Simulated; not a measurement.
# Si on the Mg site in MgH₂: how the atoms around it move

Si on the Mg site in MgH₂, a crystal with space group Pbcn: neutral, in a supercell of 96 atoms. The atoms were relaxed with PBEsol.

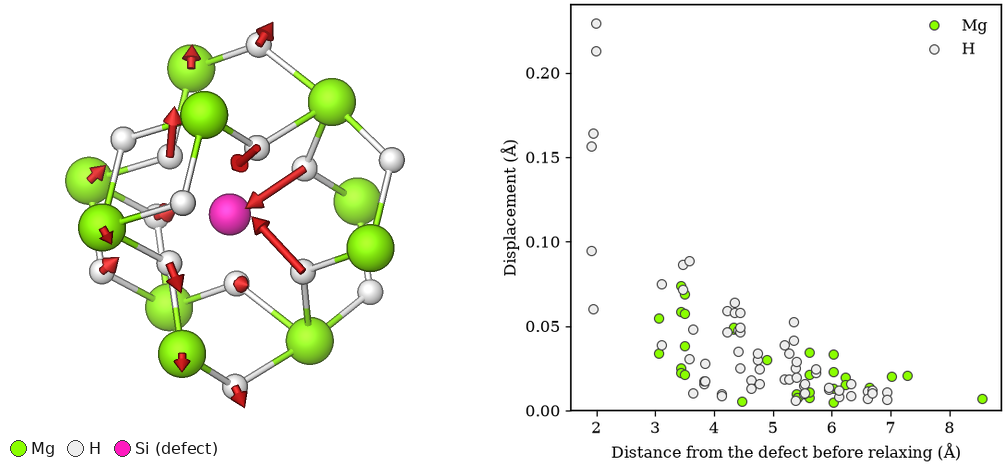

Left: the surroundings of the defect before relaxing, with arrows 7 times as long as the displacements. Right: how far each other atom moves.

The nearest neighbours of the Si atom are six H. Some of them move toward it and others away: H from 1.90–1.99 Å to 1.76–1.97 Å. The largest displacement of another atom is 0.23 Å; beyond 4.5 Å, half the shortest distance between a defect and its periodic image, no atom moves by more than 0.06 Å.

Measured cost: 71 s on 4 threads of Arm Neoverse V1, shared host (relaxation of atoms, PBEsol, Mg31SiH64, 96 atoms, k-mesh 1×1×1, cutoff 420 eV).
